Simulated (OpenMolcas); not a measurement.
**Nb²⁺ among point charges: CASSCF levels and susceptibility**

How does a field of 5 point charges split the states of Nb²⁺, and what χT follows?

Method: state-averaged CASSCF, spin-orbit coupling by RASSI with atomic mean-field integrals. Code: OpenMolcas 26.06.

1 further run of the same task is left out (it didn't finish).

## (1) Starting point

```
Species                           : Nb²⁺ (niobium, Z = 41, 39 electrons)
Basis                             : ANO-RCC-VDZP [6s5p3d1f], 43 functions
Scalar Hamiltonian                : DKH2, point nucleus
Inactive shells                   : 1s 2s 2p 3s 3p 3d 4s 4p
Active space                      : 3 electrons in 5 orbitals (4d)
Some configurations of this space : 4d3
Orbitals                          : optimised for each spin and parity, averaged over all roots
```

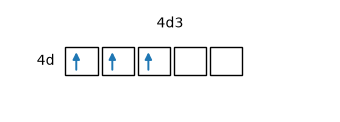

The shells outside the core, filled by Hund's rule for the drawing.

The ion sits among 5 point charges of -1.3 e arranged as a trigonal bipyramid (D3h), 1.84 Å from the ion, with the axial distance 1.619 Å. The active orbitals were held to one l.

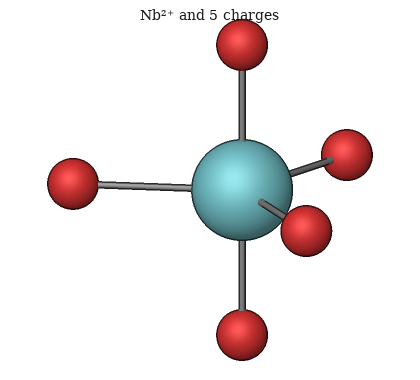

The ion and the point charges (red).

Each step is its own input file, run in one work folder so that later steps find the files of earlier ones. Labels, J, g values, rates, χT and fits are worked out afterwards by a script from the matrices that RASSI stores.

## (2) One- and two-electron integrals

The input, a.inp:

```
&GATEWAY
Coord
1

Nb 0.0 0.0 0.0
Basis=ANO-RCC-VDZP
Group=NoSym
NoMove
AngMom=0.0 0.0 0.0
AMFI
XField
5 Angstrom 0
1.840000 0.000000 0.000000 -1.300000
-0.920000 1.593487 0.000000 -1.300000
-0.920000 -1.593487 0.000000 -1.300000
0.000000 0.000000 1.619200 -1.300000
0.000000 0.000000 -1.619200 -1.300000
&SEWARD
```

Command:

```console
OMP_NUM_THREADS=1 MOLCAS_MEM=1689 MOLCAS_PROJECT=a pymolcas a.inp > a.log
```

The program printed:

```text
Basis set label: NB.ANO-RCC...6S5P3D1F.

      Electronic valence basis set:
      ------------------
      Associated Effective Charge  41.000000 au
      Associated Actual Charge     41.000000 au
      Nuclear Model: Point charge

      Shell  nPrim  nBasis  Cartesian Spherical Contaminant
         s      21       6        X
         p      18       5        X
         d      13       3                 X
         f       6       1                 X
                  Relativistic Douglas-Kroll-Hess integrals:
                    - DKH order of Hamiltonian: 2
                    - DKH order of Properties : 0
                  Atomic mean-field integrals
```

## (3) CASSCF: quartets, 10 roots

The input, a.inp:

```
&RASSCF
FileOrb=start.orb
Symmetry=1
Spin=4
nActEl=3 0 0
Inactive=18
Ras2=5
CIRoot=10 10 1
SDav=10
CIMx=300
Iter=120 100
PrWF=0.3
OrbListing=Nothing
MaxOrb=0
SupSym
1
15 10 11 12 13 14 19 20 21 22 23 32 33 34 35 36
>>> COPY $Project.JobIph JOB001
```

start.orb holds the contracted functions of the basis, ordered by shell, or the orbitals of the step before.

The program printed (excerpt; [...] marks lines left out):

```text
[...]
      Number of active orbitals                  5
[...]
      Spin quantum number                      1.5
[...]
      Active orbitals                            5
[...]
      Number of CSFs                            10
      Number of root(s) required                10
[...]
      Convergence after  9 iterations
[...]
      Natural orbitals and occupation numbers for root  1
      sym 1:   1.000000   1.000000   0.000000   1.000000  -0.000000
      Natural orbitals and occupation numbers for root  2
      sym 1:   0.000000   1.000000  -0.000000   1.000000   1.000000
      Natural orbitals and occupation numbers for root  3
      sym 1:   0.988306   0.011694   0.011694   0.988306   1.000000
::    RASSCF root number  1 Total energy:  -3820.22786904
::    RASSCF root number  2 Total energy:  -3820.22786901
::    RASSCF root number  3 Total energy:  -3820.19820843
[...]
::    RASSCF root number  7 Total energy:  -3820.08112077
::    RASSCF root number  8 Total energy:  -3820.06844893
::    RASSCF root number  9 Total energy:  -3820.06844893
::    RASSCF root number 10 Total energy:  -3820.04977949
```

## (4) CASSCF: doublets, 40 roots

The input, a.inp:

```
&RASSCF
FileOrb=start.orb
Symmetry=1
Spin=2
nActEl=3 0 0
Inactive=18
Ras2=5
CIRoot=40 40 1
SDav=40
CIMx=300
Iter=120 100
PrWF=0.3
OrbListing=Nothing
MaxOrb=0
SupSym
1
15 10 11 12 13 14 19 20 21 22 23 32 33 34 35 36
>>> COPY $Project.JobIph JOB002
```

The program printed (excerpt; [...] marks lines left out):

```text
[...]
      Number of active orbitals                  5
[...]
      Spin quantum number                      0.5
[...]
      Active orbitals                            5
[...]
      Number of CSFs                            40
      Number of root(s) required                40
[...]
      Convergence after  8 iterations
[...]
      Natural orbitals and occupation numbers for root  1
      sym 1:   0.998414   0.998415   0.001585   0.500794   0.500792
      Natural orbitals and occupation numbers for root  2
      sym 1:   0.998414   0.998415   0.001585   0.500794   0.500792
      Natural orbitals and occupation numbers for root  3
      sym 1:   0.236215   1.612727   0.001019   0.913599   0.236439
::    RASSCF root number  1 Total energy:  -3820.18290870
::    RASSCF root number  2 Total energy:  -3820.18290870
::    RASSCF root number  3 Total energy:  -3820.18137173
[...]
::    RASSCF root number 27 Total energy:  -3820.02221798
::    RASSCF root number 28 Total energy:  -3820.02221798
::    RASSCF root number 29 Total energy:  -3820.01405102
::    RASSCF root number 30 Total energy:  -3820.01405102
```

## (5) RASSI: spin-orbit coupling between the states

The input, a.inp:

```
&RASSI
NrOfJobIphs=2 10 40
1 2 3 4 5 6 7 8 9 10
1 2 3 4 5 6 7 8 9 10 11 12 13 14 15 16 17 18 19 20 21 22 23 24 25 26 27
28 29 30 31 32 33 34 35 36 37 38 39 40
IphNames
JOB001
JOB002
EJob
SpinOrbit
DIPRint=1.0
SOCoupling=1000.0
Subsets=2
Property=9
'ANGMOM' 1 'ANGMOM' 2 'ANGMOM' 3 'MLTPL  1' 1 'MLTPL  1' 2 'MLTPL  1' 3
'AMFI' 1 'AMFI' 2 'AMFI' 3
SOProperty=3
'ANGMOM' 1 'ANGMOM' 2 'ANGMOM' 3
```

The program printed:

```text
SPIN-FREE ENERGIES:
  (Shifted by EMIN (a.u.) =      -3820.2278690376)

 SF State       Relative EMIN(au)   Rel lowest level(eV)    D:o, cm**(-1)      L_eff

     1             0.0000000000        0.0000000000              0.0000         2.9
     2             0.0000000230        0.0000006269              0.0051         2.9
     3             0.0296606086        0.8071062765           6509.7511         2.2
     4             0.0296606111        0.8071063459           6509.7517         2.2
    11             0.0449603337        1.2234330051           9867.6527         4.3
    12             0.0449603337        1.2234330051           9867.6527         4.3
    13             0.0464973093        1.2652562416          10204.9798         3.9
    14             0.0464973103        1.2652562708          10204.9800         3.9
    15             0.0481237977        1.3095152472          10561.9528         3.6
    16             0.0481238188        1.3095158215          10561.9574         3.6
    17             0.0551277503        1.5001025054          12099.1427         3.1
    18             0.0592031156        1.6109988453          12993.5820         3.0
    19             0.0645417836        1.7562714037          14165.2842         5.0
    20             0.0645417836        1.7562714037          14165.2842         5.0
    21             0.0731869132        1.9915173623          16062.6708         3.8
    22             0.0731869267        1.9915177306          16062.6738         3.8
    23             0.0744420473        2.0256713018          16338.1409         2.1
    24             0.0744420478        2.0256713162          16338.1410         2.1
    25             0.0757049287        2.0600360560          16615.3113         3.9
    26             0.0757049287        2.0600360560          16615.3113         3.9
    27             0.1138467808        3.0979287264          24986.4803         2.7
    28             0.1138467808        3.0979287264          24986.4803         2.7
     5             0.1407184441        3.8291439353          30884.1287         3.0
     6             0.1407184441        3.8291439353          30884.1287         3.0
    29             0.1453863688        3.9561646361          31908.6197         2.6
    30             0.1453863887        3.9561651771          31908.6241         2.6
     7             0.1467482714        3.9932238929          32207.5228         2.8
     8             0.1594201090        4.3380421607          34988.6696         2.0
     9             0.1594201100        4.3380421875          34988.6699         2.0
    10             0.1780895447        4.8460633877          39086.1372         1.2
    31             0.1918034810        5.2192386062          42095.9983         4.5
    32             0.1918034810        5.2192386062          42095.9983         4.5
    33             0.1924797088        5.2376397010          42244.4131         3.5
    34             0.1924797095        5.2376397204          42244.4133         3.5
    35             0.1960796915        5.3356002213          43034.5180         4.1
    36             0.2003505735        5.4518168399          43971.8683         3.0
    37             0.2056510560        5.5960503161          45135.1897         4.6
    38             0.2056510560        5.5960503161          45135.1897         4.6
    39             0.2138180205        5.8182847420          46927.6312         3.0
    40             0.2138180205        5.8182847420          46927.6312         3.0
Eigenvalues of complex Hamiltonian:
   -----------------------------------
  (Shifted by EMIN (a.u.) =      -3820.2278690376)

 SO State       Relative EMIN(au)   Rel lowest level(eV)    D:o, cm**(-1)     J-value

     1            -0.0021708941        0.0000000000              0.0000         2.5
     2            -0.0021708941        0.0000000000              0.0000         2.5
     3            -0.0008976053        0.0346479552            279.4546         2.8
     4            -0.0008976053        0.0346479552            279.4546         2.8
     5             0.0004754074        0.0720095347            580.7961         2.8
     6             0.0004754074        0.0720095347            580.7961         2.8
     7             0.0019325433        0.1116602220            900.6004         2.5
     8             0.0019325433        0.1116602220            900.6004         2.5
     9             0.0287318863        0.8409074959           6782.3764         2.3
    10             0.0287318863        0.8409074959           6782.3764         2.3
    11             0.0291303423        0.8517500359           6869.8273         2.7
    12             0.0291303423        0.8517500359           6869.8273         2.7
    13             0.0296777600        0.8666460285           6989.9716         2.7
    14             0.0296777600        0.8666460285           6989.9716         2.7
    15             0.0303516045        0.8849822709           7137.8634         2.4
    16             0.0303516045        0.8849822709           7137.8634         2.4
    17             0.0430010929        1.2291923869           9914.1052         2.3
    18             0.0430010929        1.2291923869           9914.1052         2.3
    19             0.0453891080        1.2941735879          10438.2139         3.8
    20             0.0453891080        1.2941735879          10438.2139         3.8
    21             0.0466195573        1.3276558198          10708.2663         2.4
    22             0.0466195573        1.3276558198          10708.2663         2.4
    23             0.0472429110        1.3446181364          10845.0767         3.7
    24             0.0472429110        1.3446181364          10845.0767         3.7
    25             0.0480345676        1.3661602114          11018.8252         3.2
    26             0.0480345676        1.3661602114          11018.8252         3.2
    27             0.0482028023        1.3707381094          11055.7484         3.0
    28             0.0482028023        1.3707381094          11055.7484         3.0
    29             0.0545712737        1.5440330446          12453.4664         3.3
    30             0.0545712737        1.5440330446          12453.4664         3.3
    31             0.0599388229        1.6900914989          13631.5072         3.1
    32             0.0599388229        1.6900914989          13631.5072         3.1
    33             0.0639480125        1.7991871068          14511.4227         1.8
    34             0.0639480125        1.7991871068          14511.4227         1.8
    35             0.0652803802        1.8354426779          14803.8436         1.8
    36             0.0652803802        1.8354426779          14803.8436         1.8
    37             0.0723163787        2.0269019522          16348.0668         3.5
    38             0.0723163787        2.0269019522          16348.0668         3.5
    39             0.0723769245        2.0285494867          16361.3550         2.1
    40             0.0723769245        2.0285494867          16361.3550         2.1
    41             0.0741205187        2.0759951010          16744.0297         3.3
Weights of the five most important spin-orbit-free states for each spin-orbit state.

 SO State  Total energy (au)           Spin-free states, spin, and weights
 -------------------------------------------------------------------------------------------------------
    1        -0.002171       1 1.5  0.4985    2 1.5  0.4985    3 1.5  0.0008    4 1.5  0.0008   13 0.5  0.0003
    2        -0.002171       1 1.5  0.4985    2 1.5  0.4985    3 1.5  0.0008    4 1.5  0.0008   13 0.5  0.0003
    3        -0.000898       1 1.5  0.4977    2 1.5  0.4976    3 1.5  0.0010    4 1.5  0.0010   16 0.5  0.0009
    4        -0.000898       1 1.5  0.4977    2 1.5  0.4976    3 1.5  0.0010    4 1.5  0.0010   16 0.5  0.0009
    5         0.000475       2 1.5  0.4981    1 1.5  0.4981   15 0.5  0.0009   16 0.5  0.0009    3 1.5  0.0008
    6         0.000475       2 1.5  0.4981    1 1.5  0.4981   15 0.5  0.0009   16 0.5  0.0009    3 1.5  0.0008
    7         0.001933       2 1.5  0.4996    1 1.5  0.4996   25 0.5  0.0003   26 0.5  0.0003    6 1.5  0.0001
    8         0.001933       2 1.5  0.4996    1 1.5  0.4996   25 0.5  0.0003   26 0.5  0.0003    6 1.5  0.0001
    9         0.028732       3 1.5  0.4978    4 1.5  0.4978   17 0.5  0.0033   18 0.5  0.0008    7 1.5  0.0001
   10         0.028732       3 1.5  0.4978    4 1.5  0.4978   17 0.5  0.0033   18 0.5  0.0008    7 1.5  0.0001
   11         0.029130       3 1.5  0.4947    4 1.5  0.4947   24 0.5  0.0018   23 0.5  0.0018   14 0.5  0.0016
   12         0.029130       3 1.5  0.4947    4 1.5  0.4947   24 0.5  0.0018   23 0.5  0.0018   14 0.5  0.0016
```

These steps took 7.7 s in all on 1 thread, shared host.

States without spin-orbit coupling:

```csv
state,degeneracy,E (cm-1),free-ion L (%)
4E,2,0,F (100)
4E,2,6510,F (55)
2E,2,9868,G (64)
2E,2,10205,H (38)
2E,2,10562,G (61)
2A1,1,12099,G (54)
2A2,1,12994,P (55)
2E,2,14165,H (100)
2E,2,16063,H (48)
2E,2,16338,D (47)
doublet,2,16615,G (42)
2E,2,24986,F (44)
quartet,2,30884,F (100)
2E,2,31909,D (66)
4A2,1,32208,F (92)
4E,2,34989,P (55)
4A2,1,39086,P (92)
doublet,2,42096,H (58)
2E,2,42244,G (45)
2A2,1,43035,H (67)
2A1,1,43972,D (54)
2E,2,45135,H (64)
2E,2,46928,D (51)
2E,2,47065,F (54)
```

With spin-orbit coupling:

```
E (cm-1)  Degeneracy  Label  2S+1                g
     0.0           2   E1/2     4   0.00 0.00 2.00
   279.5           2   E3/2     4   0.00 0.00 2.00
   580.8           2   E1/2     4   0.00 0.00 6.00
   900.6           2   E1/2     4  0.00 0.00 10.01
    6782           2   E1/2     4   0.73 0.73 3.96
    6870           2   E1/2     4   0.04 0.80 0.80
    6990           2   E3/2     4   0.00 0.00 3.99
    7138           2   E1/2     4   0.00 0.00 7.99
    9914           2   E1/2     2   0.00 0.00 6.00
   10438           2   E3/2     2   0.00 0.00 3.98
   10708           2   E3/2     2   0.00 0.00 9.98
   10845           2   E1/2     2   0.07 0.41 0.41
   11019           2   E1/2     2   0.00 0.00 6.01
   11056           2   E3/2     2   0.00 0.00 2.02
   12453           2   E1/2     2   1.85 1.85 1.92
   13632           2   E1/2     2   1.50 1.50 2.00
   14511           2   E3/2     2   0.00 0.00 8.02
   14804           2   E1/2     2  0.00 0.00 12.00
   16348           2   E3/2     2   0.00 0.00 2.03
   16361           2   E1/2     2   0.01 0.05 0.05
   16744           2   E1/2     2   0.00 0.00 6.00
   16936           2   E1/2     2   0.00 0.00 8.00
   17257           2   E1/2     2   0.00 0.00 4.01
   17357           2   E3/2     2   0.00 0.00 3.98
```

The table of states holds 24 of 29 computed; the rest, higher up, is left out. Labels of spin-orbit levels are those of the rotation subgroup (D3 for D3h). Principal g values are given for doublets only; a zero marks a field direction without first-order Zeeman splitting.

Powder χT (cm³ K/mol): 0.13 at 2 K, 0.14 at 5 K, 0.16 at 10 K, 0.20 at 20 K, 0.30 at 50 K, 0.47 at 100 K, 0.63 at 150 K, 0.77 at 200 K, 0.90 at 250 K, 1.02 at 300 K.

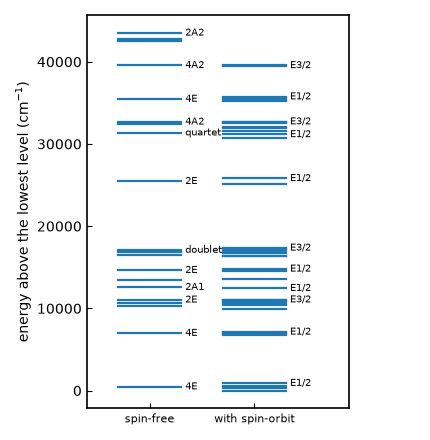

The states in the field without (left) and with (right) spin-orbit coupling.

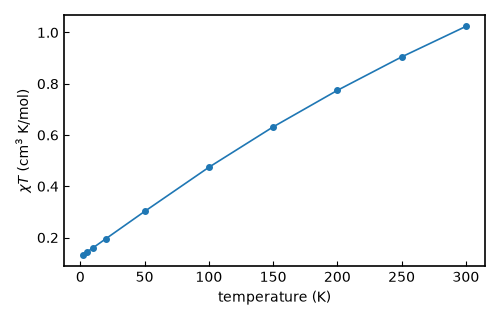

χT against temperature.

Orbitals of the lowest block (energies include the constant potential of the surroundings):

```csv
shell,space,energy (hartree),mean occupation,⟨r²⟩ (bohr²)
1s,inactive,-700.0717,2.000,0.00172
2s,inactive,-99.6481,2.000,0.0292
2p,inactive,-88.6645,6.000,0.0231
3s,inactive,-16.8258,2.000,0.222
3p,inactive,-13.1252,6.000,0.228
3d,inactive,-7.0573,10.000,0.224
4s,inactive,-1.4620,2.000,1.53
4p,inactive,-0.3733,6.000,1.90
4d,RAS2,,3.000,5.73
```

## (6) Summary of results

| quantity | value |
| --- | --- |
| method | CASSCF |
| spin-free ground state | 4E, 2-fold in its orbital part |
| first state of the same spin within the active space | 4E at 6510 cm⁻¹ |
| lowest level | 2-fold E1/2, g = 0.00, 0.00, 2.00 |
| next level | 279.5 cm⁻¹ |
| χT at 300 K | 1.02 cm³ K/mol |
| effective moment at 300 K | 2.86 μB |

In words: The spin-free ground state (4E) comes to 100 % from free-ion F terms and keeps the highest spin of the shell. χT at 300 K is 1.02, against 1.88 cm³ K/mol for the spin alone, so spin-orbit coupling lowers it. The field of point charges can differ much from that of real complexes. Point charges carry no covalency, so the field is a model and not that of real ligands.
